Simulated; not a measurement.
# A failed many-body run on PbI2 (P-3m1)

Aim: the G0W0 gap of PbI2 (P-3m1). The first input has a fault.

Program: an electronic-structure code. Level of theory: G0W0 on PBE, plane waves, PAW. Results are calculated unless marked as measured.

**1. Set-up**

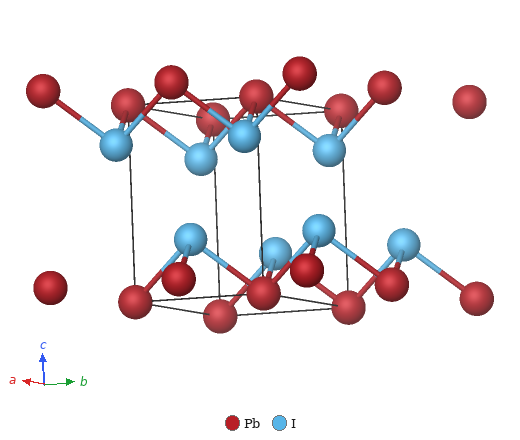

The cell as given, from a free direction (lead red, iodine blue). 2×2×1 cells are drawn. Bonds to atoms that aren't drawn are left out. Some periodic images of atoms are drawn too.

The cell and positions come from the Crystallography Open Database and are kept as given unless a step says otherwise. Spin-orbit coupling is left out unless a step names it. The default PAW set here is soft_2. Its files were made with PBE.

**2. First try**

Input file input.yaml:

```yaml
crystal:
  lattice:
    - [4.555, 0.0, 0.0]
    - [-2.2775, 3.9447457142, 0.0]
    - [0.0, 0.0, 6.977]
  atoms:
    - { symbol: Pb, position: [0.0, 0.0, 0.0] }
    - { symbol: I, position: [0.3333333333, 0.6666666667, 0.265] }
    - { symbol: I, position: [0.6666666667, 0.3333333333, 0.735] }
kpoints:
  mp_grid: { grid: [1, 1, 1] }
hamiltonian:
  xc: pbe
scf:
  occupations: { method: fixed }
gw:
  n_empty_bands: 203
  ecut_chi: 80
  qp_bands: [v2, c2]
  qp_kpoints: band_edges
  screening: { model: contour_deformation }
```

Started as:

```console
$ dft run input.yaml --threads 3 --pin off --max-ram 92160MiB --backend cuda --events-out ev --progress --plain --runs-dir out --devices 1 --max-vram 13GiB
```

Numbers of over 12 decimals in the logs are rounded to 6 here.

Log:

```text
GPUs: using 1 of 1 available (devices: 1).
Engine: dft, x86_64-unknown-linux-gnu
Pseudopotentials: kind: paw
Pseudopotential: Pb, paw, valence charge 14, recommended cutoff 420 eV (normal), Pb.paw
Pseudopotential: I, paw, valence charge 17, recommended cutoff 420 eV (normal), I.paw
Functional definition: PBE
  parameter kappa = 0.804
  parameter beta = 0.066725
  exchange = pbe_x(kappa = kappa, mu = beta*pi^2/3)
  correlation = pbe_c(beta = beta)
device memory: the entry about to start is reckoned to put 0.6 GiB on a device that reports 43.6 GiB free (of which the cap on the GPU budget leaves the run 13.0 GiB)
GPU FFT provider: cuFFT
GPU libraries: cuBLAS 13.8.2, cuFFT 12.4.0, cuSOLVER 12.3.4
Crystal: 3 atoms, lattice volume = 125.365 Å³
Basis set: ecut = 420 eV, 2453 PW (Γ)
Bands: 29, of which v1, the nominal top of the filled ones, is band 24 counted from 1 (23 counted from 0)
Symmetry: 12 space group operations
Space group: P-3m1 (ITA 164), of the structure as read, at distance tolerance 5.0e-5 Å
k-points: 1
Non-local potential: Pb, projectors of the file, l = 0: 2, l = 1: 2, l = 2: 2, l = 3: 2
Non-local potential: I, projectors of the file, l = 0: 2, l = 1: 2, l = 2: 2, l = 3: 2
PAW form: soft (Blöchl's): semilocal exchange-correlation on the pseudo side does not see the compensation charge
PAW one-centre angular grid: Pb, 590 points (default); XC on 64 Gauss nodes
PAW one-centre angular grid: I, 590 points (default); XC on 64 Gauss nodes
Initial density: superposition of atomic densities (neutral atoms: chi_scale 0, normalization atom), corrected by the library's trained network
Initial wavefunctions: pseudopotential atomic-orbital guess
GPU buffer pool allocated for 49152 grid points (all kernels)
GPU transforms: local potential and band sums: pruned to the plane-wave sphere, on 30×30×45
Functional: x = pbe(κ = 0.804, μ = 0.219515), c = pbe(β = 0.066725)
SCF iter   1: F=—  HF=-26927.736774 eV  |F-HF|=—  |Δ(HF+E_count)|=         —  Δρ=1.85e-2  dr2=1.21e0  ethr=1.77e-3  ⟨swp⟩=5.0  Hψ=108  notcnv=0  defer=2
preconditioner: auto → Resta (q_TF=auto, 2.325 Å⁻¹)  ε∞=2.8  [insulator: Δε(μ)=3.177 eV  Ē_g=12.975 eV  n_scr=22 (ndim 8)  ℏωp=17.5 eV  f_vac=0.121  ε∞_Penn≈2.8]
SCF iter   2: F=—  HF=-26927.478197 eV  |F-HF|=—  |Δ(HF+E_count)|=   2.59e-1  Δρ=8.06e-3  dr2=1.50e-1  ethr=1.77e-3  ⟨swp⟩=3.0  Hψ=47  notcnv=0  defer=2
SCF iter   3: F=—  HF=-26927.484613 eV  |F-HF|=—  |Δ(HF+E_count)|=   6.42e-3  Δρ=3.51e-3  dr2=2.75e-2  ethr=3.13e-4  ⟨swp⟩=2.0  Hψ=37  notcnv=0  defer=2
SCF iter   4: F=—  HF=-26927.495494 eV  |F-HF|=—  |Δ(HF+E_count)|=   1.09e-2  Δρ=9.33e-4  dr2=1.47e-3  ethr=5.73e-5  ⟨swp⟩=3.0  Hψ=42  notcnv=0  defer=2
SCF iter   5: F=—  HF=-26927.496184 eV  |F-HF|=—  |Δ(HF+E_count)|=   6.91e-4  Δρ=2.63e-4  dr2=1.45e-4  ethr=3.06e-6  ⟨swp⟩=2.0  Hψ=55  notcnv=0  defer=2
SCF iter   6: F=—  HF=-26927.496235 eV  |F-HF|=—  |Δ(HF+E_count)|=   5.04e-5  Δρ=6.16e-5  dr2=5.74e-6  ethr=3.03e-7  ⟨swp⟩=2.0  Hψ=53  notcnv=0  defer=2
SCF iter   7: F=—  HF=-26927.496240 eV  |F-HF|=—  |Δ(HF+E_count)|=   5.70e-6  Δρ=1.41e-5  dr2=3.97e-7  ethr=1.20e-8  ⟨swp⟩=2.0  Hψ=53  notcnv=0  defer=2
SCF iter   8: F=-26927.496241 eV  HF=-26927.496241 eV  |F-HF|=2.45e-8  |Δ(HF+E_count)|=   3.27e-7  Δρ=4.22e-6  dr2=2.31e-8  ethr=2.08e-10  ⟨swp⟩=13.0  Hψ=169  notcnv=0
SCF 1 converged in 8 iterations: F = -26927.496241 eV  dr2 = 2.31e-8
[...]
device memory: the entry about to start is reckoned to put 0.7 GiB on a device that reports 42.5 GiB free (of which the cap on the GPU budget leaves the run 13.0 GiB)
NSCF: frozen V_eff on 1 k-points
[...]
device memory: the entry about to start is reckoned to put 1.4 GiB on a device that reports 41.6 GiB free (of which the cap on the GPU budget leaves the run 13.0 GiB)
NSCF: frozen V_eff on 1 k-points
G₀W₀ screening: q 1/1
G₀W₀ self-energy: k 1/1
device memory: the entry about to start is reckoned to put 0.5 GiB on a device that reports 39.3 GiB free (of which the cap on the GPU budget leaves the run 13.0 GiB)
NSCF: frozen V_eff on 1 k-points
device memory: the entry about to start is reckoned to put 0.5 GiB on a device that reports 39.5 GiB free (of which the cap on the GPU budget leaves the run 13.0 GiB)
NSCF: frozen V_eff on 1 k-points
device memory: the entry about to start is reckoned to put 0.5 GiB on a device that reports 39.5 GiB free (of which the cap on the GPU budget leaves the run 13.0 GiB)
NSCF: frozen V_eff on 1 k-points
device memory: the entry about to start is reckoned to put 0.5 GiB on a device that reports 39.5 GiB free (of which the cap on the GPU budget leaves the run 13.0 GiB)
NSCF: frozen V_eff on 1 k-points
device memory: the entry about to start is reckoned to put 0.5 GiB on a device that reports 39.5 GiB free (of which the cap on the GPU budget leaves the run 13.0 GiB)
NSCF: frozen V_eff on 1 k-points
device memory: the entry about to start is reckoned to put 0.5 GiB on a device that reports 39.5 GiB free (of which the cap on the GPU budget leaves the run 13.0 GiB)
NSCF: frozen V_eff on 1 k-points
SCF converged after 8 iterations
Free energy (F): -26927.496241 eV
Harris-Foulkes:  -26927.496241 eV  (|F-HF|=2.45e-8)
Internal energy: -26927.496241 eV  (E = F + TS)
E sigma→0 (E₀):  -26927.496241 eV
Fermi energy:    4.926936 eV
--- Per-component energies (eV) ---
  E_band       = -836.373882
  E_kinetic    = 678.665139
  E_local      = -5529.474325  (includes V_loc(G=0)·N_el)
  E_nonlocal   = 170.875693
  E_hartree    = 2701.946606
  E_xc         = -480.462329
  E_vxc        = -393.853767  (∫ρ·V_xc dr)
  E_paw        = -20037.361671  (= ΣΔE_a)
  E_vpaw       = -1166.477350  (= ΣTr[D̂ρ^β])
  E_aug_tail   = 0.000029  (compensation charges beyond the density's cutoff)
  E_ewald      = -4431.685384
  E_smearing   = -0.000000  (= −TS)
  E_closure    = 0.000000  (closes the sum)
  Σ components = -26927.496241   (vs F -26927.496241, Δ=0.00e0)
--- Band table (eV) ---
  k-point 0: bands = [... 20 lower, 4.5640, 4.7310, 4.7310, 4.9269, 7.7881, 8.5131, 8.5131, 11.8341, ... 1 higher]
--- G₀W₀: contour deformation, 6 samples at zero and on the imaginary axis and 1 off it, 1 q-point, 203 empty bands' worth ---
  eigenvalues of the whole cell's RPA ε∞ on this k-mesh (on a slab, of 1 + 4πα/V) = 3.0499, 12.5662, 12.5662; static W/v taken at q = 0 is 0.031052
  gw.qp_kpoints: band_edges: 1 of 1 stored k-point solved, in 1 pass; an edge of the gap read off the rows below is read off those points alone
    ik  band        ε_KS         Σx   Σc(E_QP)       V_xc       Z   E_QP_lin       E_QP  E_QP is
     0    23      4.7310   -18.4935     3.7731   -14.4116  0.6858     4.4189     4.4222  root
     0    24      4.9269   -17.9615     3.2624   -14.4954  0.7070     4.7220     4.7232  root
     0    25      7.7881    -6.8396    -4.6262   -11.1710  0.7225     7.4954     7.4934  root
     0    26      8.5131    -7.6822    -4.8662   -12.4396  0.7129     8.4047     8.4043  root
```

Elapsed: 8.4 s, on 1 × NVIDIA H100 80GB HBM3 (shared by 6 runs) with 3 threads of AMD EPYC 7R13 (Zen 3), shared host; peak memory 1.1 GiB; 6.3 s of CPU time.

Reading the cycles: dr2 is the Hartree energy of the density residual (eV), the measure of convergence; HF is the Harris–Foulkes estimate of the energy, which meets the free energy F at convergence.

Q: What is the fault?

The run ended normally, though the input holds a fault or crude settings.

The fault: G0W0 on a mesh far too coarse. So few points can't sample the density or the screening, and the band edges may lie elsewhere in the zone.

It printed a gap of 2.77 eV, which is an artefact of the settings.

**3. A better input**

Now the one-shot GW correction: screening in the RPA, then the self-energy of the levels asked for.

Edit input.yaml of step 2 so:

```diff
@@ -10,3 +10,3 @@
 kpoints:
-  mp_grid: { grid: [1, 1, 1] }
+  mp_grid: { grid: [6, 6, 2] }
 hamiltonian:
@@ -16,4 +16,4 @@
 gw:
-  n_empty_bands: 203
-  ecut_chi: 80
+  n_empty_bands: 374
+  ecut_chi: 120
   qp_bands: [v2, c2]
```

Log:

```text
GPUs: using 1 of 1 available (devices: 1).
[...]
GPU FFT provider: cuFFT
GPU libraries: cuBLAS 13.8.2, cuFFT 12.4.0, cuSOLVER 12.3.4
Crystal: 3 atoms, lattice volume = 125.365 Å³
Basis set: ecut = 420 eV, 2453 PW (Γ)
Bands: 29, of which v1, the nominal top of the filled ones, is band 24 counted from 1 (23 counted from 0)
[... 1 set-up line as in the run before ...]
[...]
k-points: 14 of 72
[...]
GPU buffer pool allocated for 49152 grid points (all kernels)
[...]
SCF iter   1: F=—  HF=-26934.180172 eV  |F-HF|=—  |Δ(HF+E_count)|=         —  Δρ=5.95e-4  dr2=2.74e-4  ethr=1.77e-3  ⟨swp⟩=5.0  Hψ=1594  notcnv=0  defer=37
[...]
SCF iter   6: F=-26934.179902 eV  HF=-26934.179902 eV  |F-HF|=7.50e-8  |Δ(HF+E_count)|=   3.35e-7  Δρ=9.52e-6  dr2=7.61e-8  ethr=2.08e-10  ⟨swp⟩=9.4  Hψ=2200  notcnv=0
SCF 1 converged in 6 iterations: F = -26934.179902 eV  dr2 = 7.61e-8
[...]
0    23      4.2229   -17.3307     1.9338   -14.5222  0.7476     3.3307     3.3482  root
     0    24      4.4461   -17.3332     1.8781   -14.6333  0.7469     3.6091     3.6245  root
     0    25      7.6211    -7.5749    -3.3938   -11.1275  0.7943     7.7802     7.7798  root
     0    26      8.5177    -8.5380    -3.5680   -12.3743  0.7810     8.7872     8.7861  root
     1    23      4.4013   -17.4463     1.8525   -14.7289  0.7510     3.5202     3.5364  root
     1    24      5.1631   -17.2543     1.1452   -15.3454  0.7673     4.3897     4.3994  root
     1    25      7.3786    -7.4350    -3.3968   -10.9899  0.7985     7.5370     7.5367  root
     1    26      8.3310    -8.3270    -3.4678   -12.0476  0.7854     8.5846     8.5837  root
[...]
13    23      4.3867   -17.4043     1.9254   -14.6073  0.7480     3.4980     3.5151  root
    13    24      5.0779   -17.3909     1.3151   -15.2883  0.7637     4.2794     4.2904  root
    13    25      8.5345    -8.0406    -3.5292   -11.8026  0.7855     8.7681     8.7673  root
    13    26      8.5345    -8.0406    -3.5292   -11.8026  0.7855     8.7681     8.7673  root
[key lines of the parts left out:]
SCF converged after 6 iterations
Free energy (F): -26934.179902 eV
Fermi energy:    5.163079 eV
```

Run time: 42 s. Hardware: 1 × NVIDIA H100 80GB HBM3 (shared by 6 runs) with 3 threads; peak memory 1.6 GiB.

Numbers from this step:

```
bands summed                                 : 398
RPA ε∞ on this mesh (eigenvalues)            : 4.657, 6.265, 6.265
plane waves in the screening matrix          : 379
q-points in the mesh                         : 72
G0W0 gap on the mesh                         : 3.137 eV
k of the valence top                         : 0, 0, -0.5
k of the conduction bottom                   : 0, 0, -0.5
starting gap on the mesh                     : 2.215 eV
Z at the valence top                         : 0.7673
Z at the conduction bottom                   : 0.7985
least direct G0W0 gap on the computed points : 3.137 eV
```

The gap on the mesh goes from 2.22 eV to 3.14 eV, a correction of +0.92 eV. Between the two edge states, bare exchange in place of the xc potential would open the gap by 5.46 eV, and correlation takes back 4.54 eV.

**4. What came out**

* first try: converged after 8.4 s
* better run: G0W0 gap on the mesh 3.14 eV (6×6×2 mesh, 374 empty bands, screening to 120 eV)

What this shows: The second run differs in: mesh, empty bands and screening cutoff (eV). Bands and cutoff are finite, so the gap is not at the basis limit. The miss can reach some tenths of an eV and take either sign; the mesh is an error of its own. The 6×6×2 mesh is coarse for this cell (its supercell is 14 Å along the shortest edge). The RPA ε∞ on it, from the PBE start, is 4.66 and 6.26; such meshes misread the long-range screening, most where the gap is narrow. Where an edge is built on 6p states of lead, bismuth or thallium, scalar-relativistic gaps usually stand too wide, by a few tenths to over one eV. The many-body steps are scalar-relativistic: spin-orbit coupling is not in them.

[Paths, hosts, dates, memory and timing lines, banners, echoed tables and standing remarks are left out of the program output.]

[Logs are printed without paths, hosts, clocks, repeated set-up lines and the standing remarks that a program may print on its own settings, such as how far it seeks lower states.]

[Runs of the session that timed out or met a known fault of the program may be left out.]

[Cells called generated may have been cut or substituted from an entry of the Crystallography Open Database or the Materials Project.]

[Hosts, paths, dates, database ids (printed as entryN), source tags and the programs' standing remarks are cut or masked in the printed files.]
